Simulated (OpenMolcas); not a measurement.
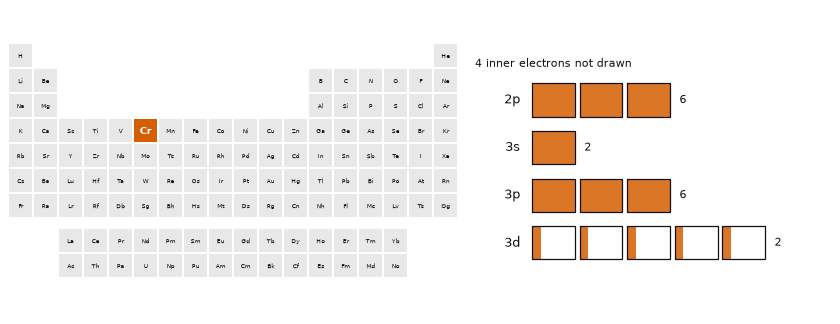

Fig. 1: Left, the place of chromium in the periodic table; right, the outer shells of the leading configuration of the lowest level: a box for each of the 2l + 1 orbitals, shaded by the share of the shell that is filled, with the electron count at the right.

# Cr⁴⁺: multiconfigurational calculation

- system: Cr⁴⁺, among 2 point charges of −0.8 e at 1.94 Å, linear (D∞h), whose field is part of the energies.
- method: state-averaged CASSCF, active space 2 electrons in the shell 3d, basis ANO-RCC-VDZP, DKH2 scalar Hamiltonian, spin-orbit coupling by RASSI with atomic mean-field integrals (OpenMolcas)

### The input
```
&GATEWAY
Coord
1

Cr 0.0 0.0 0.0
Basis=ANO-RCC-VDZP
Group=XYZ
NoMove
AngMom=0.0 0.0 0.0
AMFI
XField
1 Angstrom 0
0.000000 0.000000 1.940000 -0.800000
&SEWARD
&RASSCF
FileOrb=start.orb
Symmetry=1
Spin=3
nActEl=2 0 0
Inactive=3 6
Ras2=5 0
CIRoot=10 10 1
SDav=10
CIMx=300
Iter=120 100
PrWF=0.3
OrbListing=Nothing
MaxOrb=0
>>> COPY $Project.JobIph JOB001
&RASSCF
FileOrb=start.orb
Symmetry=1
Spin=1
nActEl=2 0 0
Inactive=3 6
Ras2=5 0
CIRoot=15 15 1
SDav=15
CIMx=300
Iter=120 100
PrWF=0.3
OrbListing=Nothing
MaxOrb=0
>>> COPY $Project.JobIph JOB002
&RASSI
NrOfJobIphs=2 10 15
1 2 3 4 5 6 7 8 9 10
1 2 3 4 5 6 7 8 9 10 11 12 13 14 15
IphNames
JOB001
JOB002
EJob
SpinOrbit
DIPRint=1.0
SOCoupling=1000.0
Subsets=2
Property=9
'ANGMOM' 1 'ANGMOM' 2 'ANGMOM' 3 'MLTPL  1' 1 'MLTPL  1' 2 'MLTPL  1' 3
'AMFI' 1 'AMFI' 2 'AMFI' 3
SOProperty=3
'ANGMOM' 1 'ANGMOM' 2 'ANGMOM' 3
```

The file start.orb holds starting orbitals from an earlier step. A driver script formed the levels outside the program, from RASSI's spin-orbit matrix and the active-space energies, averaged over the components of each term or state.

Run as:
```bash
OMP_NUM_THREADS=1 MOLCAS_MEM=1689 MOLCAS_PROJECT=a pymolcas a.inp > a.log  # once for each step of the input, in one work folder
```

### Log (extracts)
```
--- SEWARD ---
Basis set label: CR.ANO-RCC...5S4P2D1F.

      Electronic valence basis set:
      ------------------
      Associated Effective Charge  24.000000 au
      Associated Actual Charge     24.000000 au
      Nuclear Model: Point charge

      Shell  nPrim  nBasis  Cartesian Spherical Contaminant
         s      21       5        X
         p      15       4        X
         d      10       2                 X
         f       6       1                 X
                  Relativistic Douglas-Kroll-Hess integrals:
                    - DKH order of Hamiltonian: 2
                    - DKH order of Properties : 0
                  Atomic mean-field integrals
--- RASSCF ---
Wave function specifications:
      -----------------------------

      Number of closed shell electrons          18
      Number of electrons in active shells       2
      Max number of holes in RAS1 space          0
      Max nr of electrons in RAS3 space          0
      Number of inactive orbitals                9
      Number of active orbitals                  5
      Number of secondary orbitals              20
      Spin quantum number                      1.0
      State symmetry                             1
Orbital specifications:
      -----------------------

      Symmetry species                           1   2
                                                ag  au
      Frozen orbitals                            0   0
      Inactive orbitals                          3   6
      Active orbitals                            5   0
      RAS1 orbitals                              0   0
      RAS2 orbitals                              5   0
      RAS3 orbitals                              0   0
      Secondary orbitals                         7  13
      Deleted orbitals                           0   0
      Number of basis functions                 15  19
      Number of CSFs                            10
      Number of root(s) required                10
      Iter CI   SX   CI       RASSCF       Energy    max ROT     max BLB   max BLB  Level Ln srch  Step   QN
          iter iter root      energy       change     param      element    value   shift minimum  type update
 Nr of preliminary CI iterations:   1
      Total energies have been shifted. Add                -1000.00 au
        1   1    8    0   -47.26476544    0.00E+00   2.93E-01*   6  12 2 -6.09E-01*  0.00   0.00    SX    NO
        2   1    7    0   -47.70650795   -4.42E-01* -3.32E-02    4  10 2  1.78E-01*  0.00   0.00    SX    NO
        3   1    6    0   -47.71758597   -1.11E-02*  2.48E-02    6  12 2 -3.09E-02*  0.00   0.00    SX    NO
        4   1    6    0   -47.71868439   -1.10E-03*  1.00E-02    4  10 2  1.49E-02*  0.00   0.00    SX    NO
        5   1    6    0   -47.71887401   -1.90E-04*  4.32E-03    6  12 2 -6.25E-03*  0.00   0.69    QN   YES
        6   1    5    0   -47.71892311   -4.91E-05* -8.22E-04    6   9 1  2.06E-04*  0.00   1.01    QN   YES
        7   1    5    0   -47.71892321   -1.06E-07*  3.29E-04    6   9 1 -1.35E-04*  0.00   0.64    QN   YES
        8   1    3    0   -47.71892327   -5.25E-08*  4.48E-07    3  10 1  1.55E-06   0.00   1.00    QN   YES
        9   1    2    0   -47.71892327   -2.73E-12  -4.47E-08    6  12 2 -2.21E-07   0.00   1.02    QN   YES
      Convergence after  9 iterations
       10   1    2    0   -47.71892327   -9.09E-13  -4.47E-08    6  12 2 -2.33E-08   0.00   1.02    QN   YES
      Natural orbitals and occupation numbers for root  1
      sym 1:   0.500000   0.500000   0.000000   0.500000   0.500000
      Natural orbitals and occupation numbers for root  2
      sym 1:   0.500000   0.500000  -0.000000   0.500000   0.500000
      Natural orbitals and occupation numbers for root  3
      sym 1:   0.336987   0.663013  -0.000000   0.663013   0.336987
::    RASSCF root number  1 Total energy:  -1047.75124517
::    RASSCF root number  2 Total energy:  -1047.75124517
::    RASSCF root number  3 Total energy:  -1047.74466305
::    RASSCF root number  4 Total energy:  -1047.74360403
::    RASSCF root number  5 Total energy:  -1047.74360403
::    RASSCF root number  6 Total energy:  -1047.74273345
::    RASSCF root number  7 Total energy:  -1047.74273345
::    RASSCF root number  8 Total energy:  -1047.67112295
::    RASSCF root number  9 Total energy:  -1047.64914067
::    RASSCF root number 10 Total energy:  -1047.64914067
--- RASSCF ---
Wave function specifications:
      -----------------------------

      Number of closed shell electrons          18
      Number of electrons in active shells       2
      Max number of holes in RAS1 space          0
      Max nr of electrons in RAS3 space          0
      Number of inactive orbitals                9
      Number of active orbitals                  5
      Number of secondary orbitals              20
      Spin quantum number                      0.0
      State symmetry                             1
Orbital specifications:
      -----------------------

      Symmetry species                           1   2
                                                ag  au
      Frozen orbitals                            0   0
      Inactive orbitals                          3   6
      Active orbitals                            5   0
      RAS1 orbitals                              0   0
      RAS2 orbitals                              5   0
      RAS3 orbitals                              0   0
      Secondary orbitals                         7  13
      Deleted orbitals                           0   0
      Number of basis functions                 15  19
      Number of CSFs                            15
      Number of root(s) required                15
      Iter CI   SX   CI       RASSCF       Energy    max ROT     max BLB   max BLB  Level Ln srch  Step   QN
          iter iter root      energy       change     param      element    value   shift minimum  type update
 Nr of preliminary CI iterations:   1
      Total energies have been shifted. Add                -1000.00 au
        1   1    5    0   -47.63390361    0.00E+00   1.39E-02    5  12 1 -7.18E-03*  0.00   0.00    SX    NO
        2   1    6    0   -47.63443647   -5.33E-04*  4.03E-03    6  12 2 -8.47E-03*  0.00   0.00    SX    NO
        3   1    6    0   -47.63448967   -5.32E-05*  1.79E-03    6  12 2  3.22E-03*  0.00   0.00    SX    NO
        4   1    6    0   -47.63449891   -9.25E-06*  7.50E-04    6  12 2 -1.36E-03*  0.00   0.00    SX    NO
        5   1    5    0   -47.63450059   -1.68E-06*  2.21E-04    6  12 2  5.76E-04*  0.00   0.70    QN   YES
        6   1    4    0   -47.63450098   -3.83E-07*  2.03E-05    6   9 1 -5.40E-06   0.00   1.00    QN   YES
        7   1    4    0   -47.63450098   -1.71E-10   6.32E-06    6   9 1  2.44E-06   0.00   0.68    QN   YES
      Convergence after  7 iterations
        8   1    4    0   -47.63450098   -4.75E-11   6.32E-06    3  10 1 -1.30E-08   0.00   0.68    QN   YES
      Natural orbitals and occupation numbers for root  1
      sym 1:   0.188225   0.188225   0.681048   0.261454   0.681048
      Natural orbitals and occupation numbers for root  2
      sym 1:  -0.000000   0.527178   0.527178   0.472822   0.472822
      Natural orbitals and occupation numbers for root  3
      sym 1:   0.527178   0.472822   0.000000   0.527178   0.472822
::    RASSCF root number  1 Total energy:  -1047.67810142
::    RASSCF root number  2 Total energy:  -1047.67612604
::    RASSCF root number  3 Total energy:  -1047.67612604
::    RASSCF root number  4 Total energy:  -1047.66890422
::    RASSCF root number  5 Total energy:  -1047.66890422
::    RASSCF root number  6 Total energy:  -1047.65301833
::    RASSCF root number  7 Total energy:  -1047.65301833
::    RASSCF root number  8 Total energy:  -1047.63862622
::    RASSCF root number  9 Total energy:  -1047.63862622
::    RASSCF root number 10 Total energy:  -1047.62631523
::    RASSCF root number 11 Total energy:  -1047.62631523
::    RASSCF root number 12 Total energy:  -1047.61721905
::    RASSCF root number 13 Total energy:  -1047.61721905
::    RASSCF root number 14 Total energy:  -1047.61394804
::    RASSCF root number 15 Total energy:  -1047.46504705
--- RASSI ---
SPIN-FREE ENERGIES:
  (Shifted by EMIN (a.u.) =      -1047.7512451730)

 SF State       Relative EMIN(au)   Rel lowest level(eV)    D:o, cm**(-1)      L_eff

     1             0.0000000000        0.0000000000              0.0000         3.0
     2             0.0000000000        0.0000000000              0.0000         3.0
     3             0.0065821225        0.1791086775           1444.6089         3.0
     4             0.0076411407        0.2079260310           1677.0365         3.0
     5             0.0076411407        0.2079260310           1677.0365         3.0
     6             0.0085117238        0.2316158049           1868.1075         3.0
     7             0.0085117238        0.2316158049           1868.1075         3.0
    11             0.0731437540        1.9903429404          16053.1984         2.1
    12             0.0751191370        2.0440958517          16486.7449         2.1
    13             0.0751191370        2.0440958517          16486.7449         2.1
     8             0.0801222248        2.1802368070          17584.7958         1.1
    14             0.0823409551        2.2406115327          18071.7508         2.0
    15             0.0823409551        2.2406115327          18071.7508         2.0
    16             0.0982268479        2.6728886979          21558.3012         4.0
    17             0.0982268479        2.6728886979          21558.3012         4.0
     9             0.1021045009        2.7784050121          22409.3477         1.0
    10             0.1021045009        2.7784050121          22409.3477         1.0
    18             0.1126189498        3.0645177429          24717.0025         4.0
    19             0.1126189498        3.0645177429          24717.0025         4.0
    20             0.1249299464        3.3995170256          27418.9539         4.0
    21             0.1249299464        3.3995170256          27418.9539         4.0
    22             0.1340261269        3.6470367063          29415.3348         4.0
    23             0.1340261269        3.6470367063          29415.3348         4.0
    24             0.1372971375        3.7360454376          30133.2386         3.9
    25             0.2861981214        7.7878476254          62813.2272         0.1
     Dipole printing threshold changed to   1.00000000E+00
Eigenvalues of complex Hamiltonian:
   -----------------------------------
  (Shifted by EMIN (a.u.) =      -1047.7512451730)

 SO State       Relative EMIN(au)   Rel lowest level(eV)    D:o, cm**(-1)     J-value

     1            -0.0025348480        0.0000000000              0.0000         1.4
     2            -0.0025348480        0.0000000000              0.0000         1.4
     3            -0.0001812411        0.0640449055            516.5570         1.6
     4            -0.0001812411        0.0640449055            516.5570         1.6
     5             0.0022860546        0.1311834410           1058.0658         1.6
     6             0.0022860546        0.1311834410           1058.0658         1.6
     7             0.0039863742        0.1774514938           1431.2428         2.0
     8             0.0045379729        0.1924612604           1552.3048         1.9
     9             0.0045379729        0.1924612604           1552.3048         1.9
    10             0.0067871665        0.2536649357           2045.9457         2.8
    11             0.0067871665        0.2536649357           2045.9457         2.8
    12             0.0068186708        0.2545222126           2052.8601         2.2
    13             0.0068186708        0.2545222126           2052.8601         2.2
    14             0.0068774258        0.2561210158           2065.7553         3.0
    15             0.0093649065        0.3238088156           2611.6942         4.0
    16             0.0097722622        0.3348935274           2701.0985         3.8
    17             0.0097722622        0.3348935274           2701.0985         3.8
    18             0.0102048833        0.3466657471           2796.0478         2.7
    19             0.0102048833        0.3466657471           2796.0478         2.7
    20             0.0102356780        0.3475037144           2802.8065         3.5
    21             0.0102356780        0.3475037144           2802.8065         3.5
    22             0.0728234358        2.0506033665          16539.2316         2.1
    23             0.0746635813        2.1006762763          16943.0968         1.8
    24             0.0746635813        2.1006762763          16943.0968         1.8
    25             0.0803875813        2.2564342517          18199.3696         1.6
    26             0.0805565887        2.2610331762          18236.4624         1.4
    27             0.0805565887        2.2610331762          18236.4624         1.4
    28             0.0821608544        2.3046874694          18588.5580         1.0
    29             0.0821608544        2.3046874694          18588.5580         1.0
    30             0.0982512209        2.7425286465          22119.9853         1.6
    31             0.0982512209        2.7425286465          22119.9853         1.6
    32             0.1013335759        2.8264038014          22796.4840         1.0
    33             0.1013983689        2.8281669064          22810.7044         1.2
    34             0.1022034122        2.8500732518          22987.3910         1.4
    35             0.1022034122        2.8500732518          22987.3910         1.4
    36             0.1031176300        2.8749503866          23188.0387         1.0
    37             0.1031176300        2.8749503866          23188.0387         1.0
    38             0.1126416714        3.1341127544          25278.3241         2.9
    39             0.1126416714        3.1341127544          25278.3241         2.9
    40             0.1249544940        3.4691617263          27980.6763         3.5
    41             0.1249544940        3.4691617263          27980.6763         3.5
Weights of the five most important spin-orbit-free states for each spin-orbit state.

 SO State  Total energy (au)           Spin-free states, spin, and weights
 -------------------------------------------------------------------------------------------------------
    1        -0.002535       2 1.0  0.4914    1 1.0  0.4914    7 1.0  0.0111    6 1.0  0.0051   15 0.0  0.0004
    2        -0.002535       2 1.0  0.4914    1 1.0  0.4914    6 1.0  0.0111    7 1.0  0.0051   14 0.0  0.0004
    3        -0.000181       2 1.0  0.5144    1 1.0  0.4686    7 1.0  0.0085    6 1.0  0.0085   18 0.0  0.0000
    4        -0.000181       1 1.0  0.5144    2 1.0  0.4686    7 1.0  0.0085    6 1.0  0.0085   19 0.0  0.0000
    5         0.002286       2 1.0  0.4999    1 1.0  0.4999   17 0.0  0.0001   16 0.0  0.0001   25 0.0  0.0000
    6         0.002286       2 1.0  0.4999    1 1.0  0.4999   16 0.0  0.0001   17 0.0  0.0001   25 0.0  0.0000
    7         0.003986       3 1.0  0.5285    5 1.0  0.2351    4 1.0  0.2351   11 0.0  0.0013   24 0.0  0.0000
    8         0.004538       3 1.0  0.3588    5 1.0  0.3158    7 1.0  0.1132    6 1.0  0.1132    4 1.0  0.0980
    9         0.004538       3 1.0  0.3588    4 1.0  0.3158    7 1.0  0.1132    6 1.0  0.1132    5 1.0  0.0980
   10         0.006787       3 1.0  0.4431    7 1.0  0.2759    6 1.0  0.2759    5 1.0  0.0032    4 1.0  0.0017
   11         0.006787       3 1.0  0.4431    7 1.0  0.2759    6 1.0  0.2759    4 1.0  0.0032    5 1.0  0.0017
   12         0.006819       5 1.0  0.2688    4 1.0  0.2688    6 1.0  0.2635    7 1.0  0.1884    2 1.0  0.0052
```

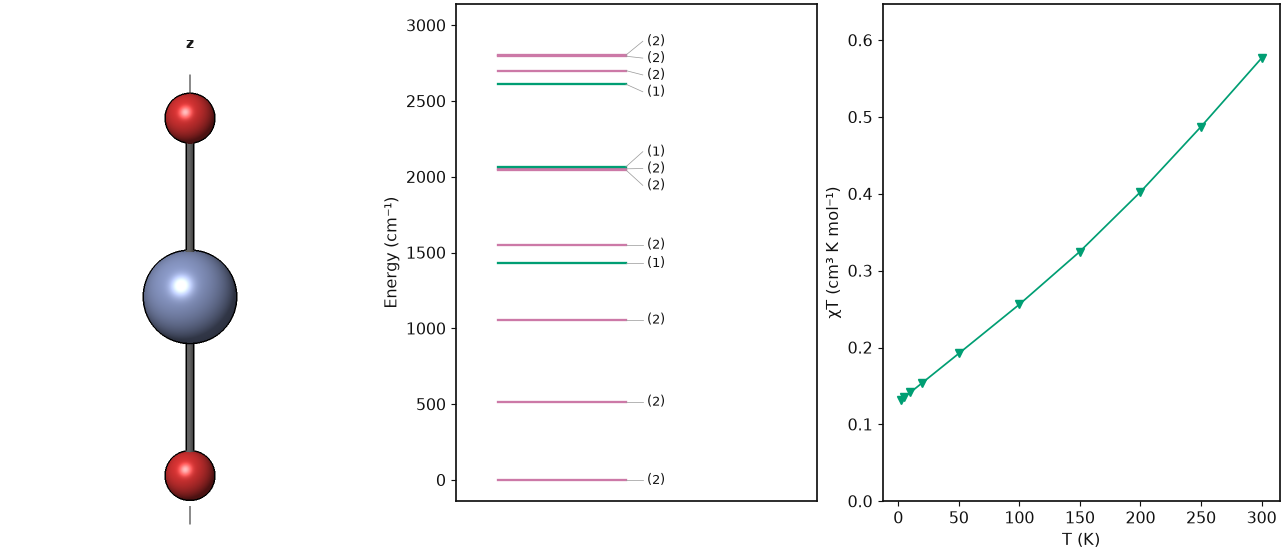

Fig. 2: Cr⁴⁺ (3d²) among 2 point charges of −0.8 e at 1.94 Å, arranged as: linear (D∞h), with its levels and susceptibility. Labels give the representation in O, Td, D4 or D3 as the site allows (double group for half-integer spin) where it could be assigned and, in brackets, the degeneracy; spin-free states, where drawn, share the zero of the spin-orbit levels. Powder susceptibility by Van Vleck's formula. The ground level is doubly degenerate, 100 % from states of spin multiplicity 3. Its principal g values are 0.00, 0.00 and 2.03, easy-axis. The next level lies at 517 cm⁻¹. χT is 0.131 cm³ K mol⁻¹ at 2 K and 0.577 at 300 K, an effective moment of 2.15 μB.

### Results in brief

- outcome: converged
- energy of the lowest spin-free term: −1047.75125 hartree
- energy of the lowest spin-orbit level: −1047.75378 hartree
- largest spread among components of a term: 0.0 cm⁻¹
- hardware: 1 thread of Intel Xeon (Sapphire Rapids), 192 GiB of memory available, shared host
- wall time: 8.8 s

### Notes

Without dynamic correlation the splittings between terms come out too large, often by 20 to 50 %. Caveats: point charges lack covalency, field too small at true ligand charges.
